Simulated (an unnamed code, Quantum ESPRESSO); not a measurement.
# HBr (Cmc2_1): Raman and infrared activity, part 2 of 3

Aim: Raman and infrared lines of HBr (Cmc2_1).

Quantum ESPRESSO 8.0 development, patched; DFT LDA, scalar-relativistic, plane waves, PseudoDojo norm-conserving pseudopotentials.

So far. Step 2 (A first look): A gap of 4.3 eV opens on this mesh, so the crystal is taken as an insulator; the start stands at 1.6 GPa. Step 4 (Ground state): The cell stands at -0.024 GPa, close enough for phonons. The relaxed cell has a, b, c = 5.957, 4.976, 5.032 Å (conventional setting).

### 5. Linear response at Γ

At q = 0 one unit cell holds all displacements; symmetry groups them into irreducible representations that are solved one by one. The response to a field gives ε∞ and the Born charges, which polar modes need. Third-order response adds the Raman tensors.

Contents of ph.in:

```
phonons
&inputph
   prefix = 'x'
   outdir = './tmp'
   fildyn = 'g.dyn'
   tr2_ph = 1.0d-18
   epsil = .true.
   lraman = .true.
   elop = .true.
/
0.000000000 0.000000000 0.000000000
```

Run with:

```sh
OMP_NUM_THREADS=1 mpirun -n 8 ph.x -nk 8 -in ph.in > ph.out
```

Output:

```text
[banners, grids, parts of the stress and lines that vanish by symmetry left out]
[banner, memory and clock lines left out]
Program PHONON v.8.0dev

[...]
(   1q-points):
[...]
Exchange-correlation= PW
                           (   1   4   0   0   0   0   0)
[...]
kinetic-energy cut-off    =      62.0000  Ry
     charge density cut-off    =     248.0000  Ry
     convergence threshold     =      1.0E-18
[...]
Exchange-correlation= PW
                           (   1   4   0   0   0   0   0)
[...]
q = (   0.0000000   0.0000000   0.0000000 )
      5 Sym.Ops. (with q -> -q+G )
     G cutoff =  337.8579  (  33129 G-vectors)     FFT grid: ( 40, 40, 48)
     number of k points=    39
[...]
Mode symmetry, C_2v (mm2)  point group:
[...]
Dielectric constant
[...]
End of electric fields calculation
          Dielectric constant in cartesian axis
          (       2.817037725       0.000000000       0.000000000 )
          (       0.000000000       3.925909065       0.000000000 )
          (       0.000000000       0.000000000       4.336988101 )
          Effective charges (d Force / dE) in cartesian axis without acoustic sum rule applied (asr)
           atom    1  H     Mean Z*:        0.89995
      Ex  (        0.10589        0.00000       -0.00000 )
      Ey  (       -0.00000        1.05610       -1.00184 )
      Ez  (        0.00000       -1.38258        1.53786 )
           atom    2  H     Mean Z*:        0.89995
      Ex  (        0.10589       -0.00000        0.00000 )
      Ey  (       -0.00000        1.05610        1.00184 )
      Ez  (        0.00000        1.38258        1.53786 )
           atom    3  Br    Mean Z*:       -0.90053
      Ex  (       -0.10679        0.00000       -0.00000 )
      Ey  (        0.00000       -1.05671       -0.05483 )
      Ez  (        0.00000        0.00699       -1.53810 )
           atom    4  Br    Mean Z*:       -0.90053
      Ex  (       -0.10679        0.00000        0.00000 )
      Ey  (        0.00000       -1.05671        0.05483 )
      Ez  (       -0.00000       -0.00699       -1.53810 )
          Effective charges Sum: Mean:       -0.00117
[...]
Effective charges (d Force / dE) in cartesian axis with asr applied:
           atom    1  H     Mean Z*:        0.90024
[...]
atom    2  H     Mean Z*:        0.90024
[...]
atom    3  Br    Mean Z*:       -0.90024
[...]
atom    4  Br    Mean Z*:       -0.90024
[...]
Dielectric constant from finite-differences
          (       2.817081827       0.000000000       0.000000000 )
          (      -0.000000000       3.925848054       0.000000000 )
          (       0.000000000       0.000000000       4.336930261 )
[...]
(       0.000000000       0.000000000       0.199845525 )
          (       0.000000000       0.000000000      -0.000000000 )
          (       0.199845525      -0.000000000       0.000000000 )
          (       0.000000000       0.000000000      -0.000000000 )
          (       0.000000000       0.000000000      -2.253661799 )
          (      -0.000000000      -2.253661799       0.000000000 )
          (       0.199845525      -0.000000000       0.000000000 )
          (      -0.000000000      -2.253661799       0.000000000 )
[...]
(      -0.000000000       1.160377005       0.526373205 )
          (      -0.000000000       0.526373205       0.831558152 )
          (       0.029461485       0.000000000       0.000000000 )
          (       0.000000000       0.628414389       0.857266350 )
          (       0.000000000       0.857266350       0.989836832 )
[...]
Representation #   1 mode #   1
[...]
End of self-consistent calculation
     Convergence has been achieved
     Representation #   2 mode #   2
[...]
End of self-consistent calculation
     Convergence has been achieved
     Representation #   3 mode #   3
[...]
End of self-consistent calculation
     Convergence has been achieved
     Representation #   4 mode #   4
[...]
End of self-consistent calculation
     Convergence has been achieved
[...]
Convergence has been achieved
[...]
Convergence has been achieved
[...]
Convergence has been achieved
[...]
Convergence has been achieved
[...]
Convergence has been achieved
[...]
Convergence has been achieved
     Representation #  11 mode #  11
[...]
End of self-consistent calculation
     Convergence has been achieved
     Representation #  12 mode #  12
[...]
End of self-consistent calculation
     Convergence has been achieved
[...]
Dielectric constant in cartesian axis
          (       2.817037725       0.000000000       0.000000000 )
          (       0.000000000       3.925909065       0.000000000 )
          (       0.000000000       0.000000000       4.336988101 )
          Effective charges (d Force / dE) in cartesian axis without acoustic sum rule applied (asr)
           atom    1  H     Mean Z*:        0.89995
      Ex  (        0.10589        0.00000       -0.00000 )
      Ey  (       -0.00000        1.05610       -1.00184 )
      Ez  (        0.00000       -1.38258        1.53786 )
           atom    2  H     Mean Z*:        0.89995
      Ex  (        0.10589       -0.00000        0.00000 )
      Ey  (       -0.00000        1.05610        1.00184 )
      Ez  (        0.00000        1.38258        1.53786 )
           atom    3  Br    Mean Z*:       -0.90053
      Ex  (       -0.10679        0.00000       -0.00000 )
      Ey  (        0.00000       -1.05671       -0.05483 )
      Ez  (        0.00000        0.00699       -1.53810 )
           atom    4  Br    Mean Z*:       -0.90053
      Ex  (       -0.10679        0.00000        0.00000 )
      Ey  (        0.00000       -1.05671        0.05483 )
      Ez  (       -0.00000       -0.00699       -1.53810 )
          Effective charges Sum: Mean:       -0.00117
[...]
Effective charges (d Force / dE) in cartesian axis with asr applied:
           atom    1  H     Mean Z*:        0.90024
[...]
atom    2  H     Mean Z*:        0.90024
[...]
atom    3  Br    Mean Z*:       -0.90024
[...]
atom    4  Br    Mean Z*:       -0.90024
[...]
q = (    0.000000000   0.000000000   0.000000000 )
[...]
freq (    1) =      -0.016472 [THz] =      -0.549452 [cm-1]
     freq (    2) =      -0.014385 [THz] =      -0.479826 [cm-1]
     freq (    3) =      -0.004621 [THz] =      -0.154132 [cm-1]
     freq (    4) =       1.388539 [THz] =      46.316670 [cm-1]
     freq (    5) =       2.994415 [THz] =      99.882932 [cm-1]
     freq (    6) =       4.287852 [THz] =     143.027361 [cm-1]
     freq (    7) =      13.571482 [THz] =     452.695926 [cm-1]
     freq (    8) =      14.190209 [THz] =     473.334430 [cm-1]
     freq (    9) =      15.437620 [THz] =     514.943590 [cm-1]
     freq (   10) =      24.566170 [THz] =     819.439221 [cm-1]
     freq (   11) =      43.276976 [THz] =    1443.564542 [cm-1]
     freq (   12) =      54.076600 [THz] =    1803.801215 [cm-1]
[...]
Mode symmetry, C_2v (mm2)  point group:
     freq (   1-   1) =         -0.5  [cm-1]   --> B_1  D_3  S_3   I+R
     freq (   2-   2) =         -0.5  [cm-1]   --> A_1  D_1  S_1   I+R
     freq (   3-   3) =         -0.2  [cm-1]   --> B_2  D_4  S_4   I+R
     freq (   4-   4) =         46.3  [cm-1]   --> A_2  D_2  S_2   R
     freq (   5-   5) =         99.9  [cm-1]   --> A_1  D_1  S_1   I+R
     freq (   6-   6) =        143.0  [cm-1]   --> B_1  D_3  S_3   I+R
     freq (   7-   7) =        452.7  [cm-1]   --> A_2  D_2  S_2   R
     freq (   8-   8) =        473.3  [cm-1]   --> A_1  D_1  S_1   I+R
     freq (   9-   9) =        514.9  [cm-1]   --> B_2  D_4  S_4   I+R
     freq (  10-  10) =        819.4  [cm-1]   --> B_1  D_3  S_3   I+R
     freq (  11-  11) =       1443.6  [cm-1]   --> A_1  D_1  S_1   I+R
     freq (  12-  12) =       1803.8  [cm-1]   --> B_1  D_3  S_3   I+R
```

Numbers from this step:

| Quantity | Value |
| --- | --- |
| miss of the charge sum rule | 0.001800 e |
| largest acoustic frequency at the zone centre before the sum rule | -0.55 cm⁻¹ |
| highest optical zone-centre mode (no LO-TO term) | 1804 cm⁻¹ |
| lowest optical zone-centre mode | 46.32 cm⁻¹ |
| mean high-frequency dielectric constant | 3.693 |
| largest Born charge in size (third of the trace) | 0.9005 e |

Born charge (rows field, columns displacement), before the sum rule (e), principal values of the symmetric part by kind of site:

```tsv
atom	atoms with these values	low	middle	high	mean
H1	2	0.08	0.11	2.51	0.90
Br3	2	-1.54	-1.06	-0.11	-0.90
```

In full for H1:

```
 0.11  0.00  0.00
 0.00  1.06 -1.00
 0.00 -1.38  1.54
```

High-frequency dielectric tensor:

```
2.82 0.00 0.00
0.00 3.93 0.00
0.00 0.00 4.34
```

The acoustic modes at Γ come out as far as 0.6 cm⁻¹ from zero, where they should vanish, a small numerical error; the Born charges miss their sum rule by 0.0018 e, which is good.

### 6. Modes with the sum rule

A rigid shift of the crystal must cost nothing, but grids and finite bases break this; the acoustic sum rule is imposed before the matrix is diagonalised again. With Born charges the intensities follow, and the static dielectric tensor.

Contents of dynmat.in:

```
&input
   fildyn = 'g.dyn'
   asr = 'crystal'
   fileig = 'dynmat.eig'
   lperm = .true.
/
```

Run with:

```sh
dynmat.x -in dynmat.in > dynmat.out
```

Output:

```text
[banner, memory and clock lines left out]
Program DYNMAT v.8.0dev

     Reading Dynamical Matrix from file g.dyn
     ...Force constants read
     ...epsilon and Z* read
     ...Raman cross sections read
     Acoustic Sum Rule: || Z*(ASR) - Z*(orig)|| =    1.113483E-03
     Acoustic Sum Rule: ||dyn(ASR) - dyn(orig)||=    2.702143E-06
     A direction for q was not specified:TO-LO splitting will be absent

     Polarizability (A^3 units)
     multiply by 0.526934 for Clausius-Mossotti correction (not under assume_isolated = 'mt')
        10.783486    0.000000    0.000000
         0.000000   17.364251    0.000000
         0.000000    0.000000   19.803862

     IR activities are in (D/A)^2/amu units
     Raman activities are in A^4/amu units
     multiply Raman by 0.077095 for Clausius-Mossotti correction (not under assume_isolated = 'mt')

# mode   [cm-1]    [THz]      IR          Raman   depol.fact
    1     -0.00   -0.0000    0.0000         0.0000    0.6570
    2      0.00    0.0000    0.0000         0.0000    0.1369
    3      0.00    0.0000    0.0000         0.0000    0.3641
    4     46.32    1.3885    0.0000         3.5277    0.7500
    5     99.88    2.9944    2.8903        19.5830    0.5712
    6    143.03    4.2878    0.7524         5.3661    0.7500
    7    452.70   13.5715    0.0000         1.7126    0.7500
    8    473.33   14.1901    0.6728         3.8214    0.3819
    9    514.94   15.4375    0.5242         1.8636    0.7500
   10    819.44   24.5661    0.2526         0.0843    0.7500
   11   1443.56   43.2769  193.5826      9220.4375    0.1306
   12   1803.80   54.0766   96.6712      3076.4633    0.7500

Electronic dielectric permittivity tensor (relative, adimensional)
         2.817038    0.000000    0.000000
         0.000000    3.925909    0.000000
         0.000000    0.000000    4.336988

 ... with zone-center polar mode contributions
         2.873575    0.000000    0.000000
         0.000000    5.838250   -0.000000
         0.000000   -0.000000   15.364914

 )
[end of the log left out, with the tail of the file of modes that dynmat.x writes under the same name]
```

Numbers from this step:

```yaml
mean_static_dielectric_constant: 8.026
```

Unit eigenvectors of the mass-weighted matrix after the sum rule; no LO-TO term. Modes at Γ, with each element's share of the kinetic energy:

```tsv
mode	frequency (cm⁻¹)	symmetry	H %	Br %
1	0.0	acoustic	1	99
2	0.0	acoustic	1	99
3	0.0	acoustic	1	99
4	46.3	A2	0	100
5	99.9	A1	2	98
6	143.0	B1	1	99
7	452.7	A2	100	0
8	473.3	A1	99	1
9	514.9	B2	99	1
10	819.4	B1	99	1
11	1443.6	A1	98	2
12	1803.8	B1	99	1
```

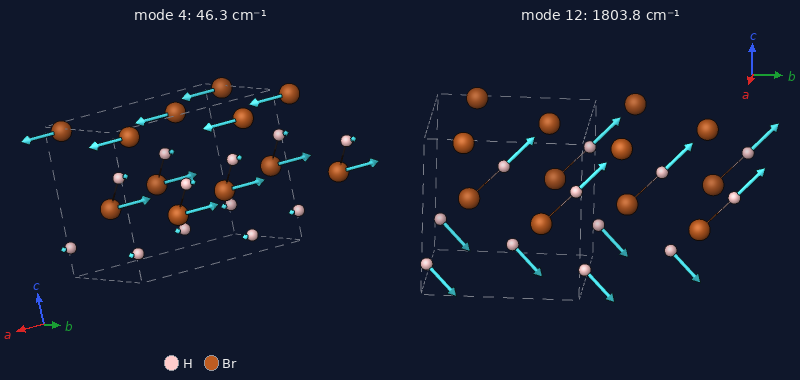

Displacement patterns of modes 4 and 12 at Γ; arrows are exaggerated. Bonds to atoms that aren't drawn are left out. 1×2×1 conventional cells are drawn. Some periodic images of atoms are drawn too.

Degenerate modes summed, no LO-TO term. Lines of the infrared spectrum (strongest = 100):

```tsv
position (cm⁻¹)	label	IR intensity, relative
46	A2	0.0
100	A1	1.5
143	B1	0.4
453	A2	0.0
473	A1	0.3
515	B2	0.3
819	B1	0.1
1444	A1	100
1804	B1	50
```

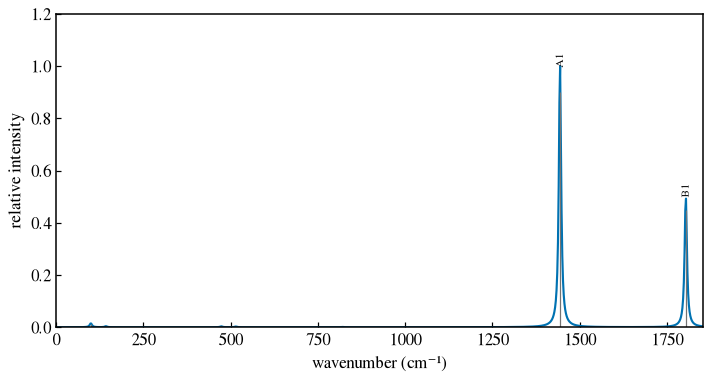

The infrared spectrum, broadened with Lorentzians of width 8 cm⁻¹; bars mark the lines.

Degenerate modes summed. Lines of the Raman spectrum (strongest = 100):

```tsv
position (cm⁻¹)	label	Raman activity, relative
46	A2	0.0
100	A1	0.2
143	B1	0.1
453	A2	0.0
473	A1	0.0
515	B2	0.0
819	B1	0.0
1444	A1	100
1804	B1	33
```

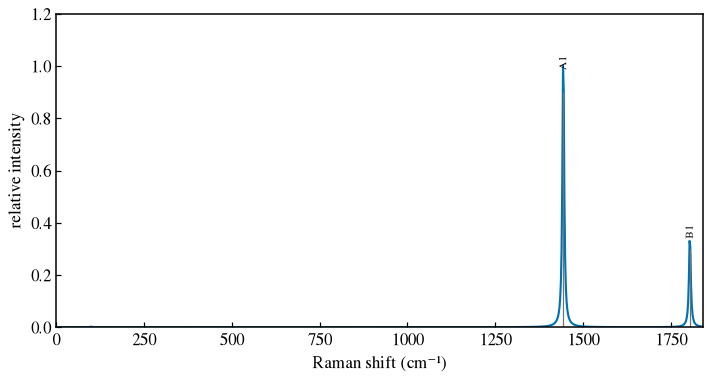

The Raman spectrum, broadened with Lorentzians of width 6 cm⁻¹; bars mark the lines.

Static dielectric tensor (ions relaxed, fixed cell):

```
 2.87  0.00  0.00
 0.00  5.84  0.00
 0.00  0.00 15.36
```

The rule moves no optical mode by more than 0.1 cm⁻¹.

### 7. Sum rules set otherwise (asr simple)

The rule can be imposed in more than one way; the choices should agree where the raw error is small.

Contents of dynmat.in:

```
&input
   fildyn = 'g.dyn'
   asr = 'simple'
   fileig = 'dynmat.eig'
   lperm = .true.
/
```

Run with:

```sh
dynmat.x -in dynmat.in > dynmat.out
```

Output:

```text
[banner, memory and clock lines left out]
Program DYNMAT v.8.0dev

     Reading Dynamical Matrix from file g.dyn
     ...Force constants read
     ...epsilon and Z* read
     ...Raman cross sections read
     A direction for q was not specified:TO-LO splitting will be absent
     Max |d(i,j)-d*(j,i)| =  0.000001
     Max |d(i,j)-d*(j,i)|/|d(i,j)|:   0.0009%

     Polarizability (A^3 units)
     multiply by 0.526934 for Clausius-Mossotti correction (not under assume_isolated = 'mt')
        10.783486    0.000000    0.000000
         0.000000   17.364251    0.000000
         0.000000    0.000000   19.803862

     IR activities are in (D/A)^2/amu units
     Raman activities are in A^4/amu units
     multiply Raman by 0.077095 for Clausius-Mossotti correction (not under assume_isolated = 'mt')

# mode   [cm-1]    [THz]      IR          Raman   depol.fact
    1     -0.00   -0.0000    0.0000         0.0000    0.1129
    2     -0.00   -0.0000    0.0000         0.0000    0.7500
    3     -0.00   -0.0000    0.0000         0.0000    0.7500
    4     46.32    1.3886    0.0000         3.5277    0.7500
    5     99.88    2.9945    2.8902        19.5828    0.5712
    6    143.03    4.2879    0.7524         5.3661    0.7500
    7    452.69   13.5713    0.0000         1.7126    0.7500
    8    473.34   14.1902    0.6728         3.8212    0.3820
    9    514.94   15.4375    0.5242         1.8636    0.7500
   10    819.44   24.5662    0.2526         0.0843    0.7500
   11   1443.56   43.2770  193.5826      9220.4380    0.1306
   12   1803.80   54.0766   96.6712      3076.4633    0.7500

Electronic dielectric permittivity tensor (relative, adimensional)
         2.817038    0.000000    0.000000
         0.000000    3.925909    0.000000
         0.000000    0.000000    4.336988

 ... with zone-center polar mode contributions
         2.873575   -0.000000   -0.000000
        -0.000000    5.838231   -0.000000
        -0.000000   -0.000000   15.364414

[end of the log left out, with the tail of the file of modes that dynmat.x writes under the same name]
```

Numbers from this step:

- mean static dielectric constant: 8.025

Zone-centre frequencies as printed; negative means imaginary. Modes:

```tsv
mode	frequency (cm⁻¹)
1	0
2	0
3	0
4	46.32
5	99.88
6	143
7	452.7
8	473.3
9	514.9
10	819.4
11	1444
12	1804
```

Against the first rule no mode moves by more than 0.1 cm⁻¹.

### 8. Sum rules set otherwise: a sum rule for molecules or wires on a crystal

This rule also removes rotations, which suits molecules and not a crystal; it is tried to see the harm.

Contents of dynmat.in:

```
&input
   fildyn = 'g.dyn'
   asr = 'zero-dim'
   fileig = 'dynmat.eig'
   lperm = .true.
/
```

Run with:

```sh
dynmat.x -in dynmat.in > dynmat.out
```

Output:

```text
[banner, memory and clock lines left out]
Program DYNMAT v.8.0dev

     Reading Dynamical Matrix from file g.dyn
     ...Force constants read
     ...epsilon and Z* read
     ...Raman cross sections read
     Warning: this looks like a crystal, not a molecule in a box: use asr = 'crystal'
     Acoustic Sum Rule: || Z*(ASR) - Z*(orig)|| =    1.437246E+00
     Acoustic Sum Rule: ||dyn(ASR) - dyn(orig)||=    3.095568E-01
     Message from routine dynmat:
     WARNING: the charges keep any dipole. Ignore the strengths of the modes set to zero; with q typed a rigid rotation may get a frequency
     A direction for q was not specified:TO-LO splitting will be absent

     Polarizability (A^3 units)
     multiply by 0.526934 for Clausius-Mossotti correction (not under assume_isolated = 'mt')
        10.783486    0.000000    0.000000
         0.000000   17.364251    0.000000
         0.000000    0.000000   19.803862

     IR activities are in (D/A)^2/amu units
     Raman activities are in A^4/amu units
     multiply Raman by 0.077095 for Clausius-Mossotti correction (not under assume_isolated = 'mt')

# mode   [cm-1]    [THz]      IR          Raman   depol.fact
    1     -0.00   -0.0000    0.0607        21.7359    0.1536
    2     -0.00   -0.0000    0.2052        75.0871    0.1537
    3     -0.00   -0.0000    0.2324        55.6708    0.1537
    4      0.00    0.0000    2.3291         3.0953    0.7372
    5      0.00    0.0000   11.5224         0.7954    0.4553
    6      0.00    0.0000    0.0062         1.8086    0.7487
    7    121.65    3.6470    4.3657        87.7945    0.2227
    8    438.59   13.1487    0.2893         1.7251    0.7500
    9    464.18   13.9158   12.0134      1302.9996    0.2022
   10    712.60   21.3631   37.0750      2513.7770    0.1938
   11   1099.79   32.9708   64.1304      2866.0289    0.2171
   12   1661.62   49.8142  118.5059      5402.3413    0.2914

Electronic dielectric permittivity tensor (relative, adimensional)
         2.817038    0.000000    0.000000
         0.000000    3.925909    0.000000
         0.000000    0.000000    4.336988

 ... with zone-center polar mode contributions
         2.860048    0.000000   -0.000000
         0.000000    5.112972   -1.969040
        -0.000000   -1.969040   18.013070

[end of the log left out, with the tail of the file of modes that dynmat.x writes under the same name]
```

The program raised no error, yet the settings are not those of a careful run.

The fault: a sum rule for molecules or wires on a crystal; 3 optical modes are projected out to zero frequency, as if they were rotations, and the static dielectric tensor is spoilt.

For a crystal the rule has to be 'simple' or 'crystal'.

Zone-centre frequencies as printed; negative means imaginary. Modes:

```tsv
mode	frequency (cm⁻¹)
1	0
2	0
3	0
4	0
5	0
6	0
7	121.7
8	438.6
9	464.2
10	712.6
11	1100
12	1662
```

### 9. Modes along a direction of q (1 0 0)

A longitudinal polar mode sets up a macroscopic field that stiffens it; the term hangs on the direction from which q goes to zero.

Contents of dynmat.in:

```
&input
   fildyn = 'g.dyn'
   asr = 'crystal'
   fileig = 'dynmat.eig'
   q(1) = 1.0
   q(2) = 0.0
   q(3) = 0.0
/
```

Run with:

```sh
dynmat.x -in dynmat.in > dynmat.out
```

Output:

```text
[banner, memory and clock lines left out]
Program DYNMAT v.8.0dev

     Reading Dynamical Matrix from file g.dyn
     ...Force constants read
     ...epsilon and Z* read
     ...Raman cross sections read
     Acoustic Sum Rule: || Z*(ASR) - Z*(orig)|| =    1.113483E-03
     Acoustic Sum Rule: ||dyn(ASR) - dyn(orig)||=    2.702143E-06

     Polarizability (A^3 units)
     multiply by 0.526934 for Clausius-Mossotti correction (not under assume_isolated = 'mt')
        10.783486    0.000000    0.000000
         0.000000   17.364251    0.000000
         0.000000    0.000000   19.803862

     IR activities are in (D/A)^2/amu units
     Raman activities are in A^4/amu units
     multiply Raman by 0.077095 for Clausius-Mossotti correction (not under assume_isolated = 'mt')

# mode   [cm-1]    [THz]      IR          Raman   depol.fact
    1     -0.00   -0.0000    0.0000         0.0000    0.1200
    2     -0.00   -0.0000    0.0000         0.0000    0.7046
    3      0.00    0.0000    0.0000         0.0000    0.7302
    4     46.32    1.3885    0.0000         3.5277    0.7500
    5     99.88    2.9944    2.8903        19.5830    0.5712
    6    143.03    4.2878    0.7524         5.3661    0.7500
    7    452.70   13.5715    0.0000         1.7126    0.7500
    8    473.33   14.1901    0.6728         3.8214    0.3819
    9    520.08   15.5916    0.5242         1.8636    0.7500
   10    819.44   24.5661    0.2526         0.0843    0.7500
   11   1443.56   43.2769  193.5826      9220.4375    0.1306
   12   1803.80   54.0766   96.6712      3076.4633    0.7500

[end of the log left out, with the tail of the file of modes that dynmat.x writes under the same name]
```

Read from the output:

```yaml
highest_mode_moved_by_the_lo_to_term: 520.1 cm⁻¹
```

Zone-centre frequencies as printed; negative means imaginary. Modes:

```tsv
mode	frequency (cm⁻¹)
1	0
2	0
3	0
4	46.32
5	99.88
6	143
7	452.7
8	473.3
9	520.1
10	819.4
11	1444
12	1804
```

The field moves one mode, from 515 to 520 cm⁻¹; the others stay.

[end of part 2 of 3]

[Host names and launcher messages were left out of these logs when they were recorded.]

[Logs are printed without paths, hosts, clocks, repeated set-up lines and the standing remarks that a program may print on its own settings, such as how far it seeks lower states.]

[Hosts, paths, dates, database ids (printed as entryN), source tags and the programs' standing remarks are cut or masked in the printed files.]
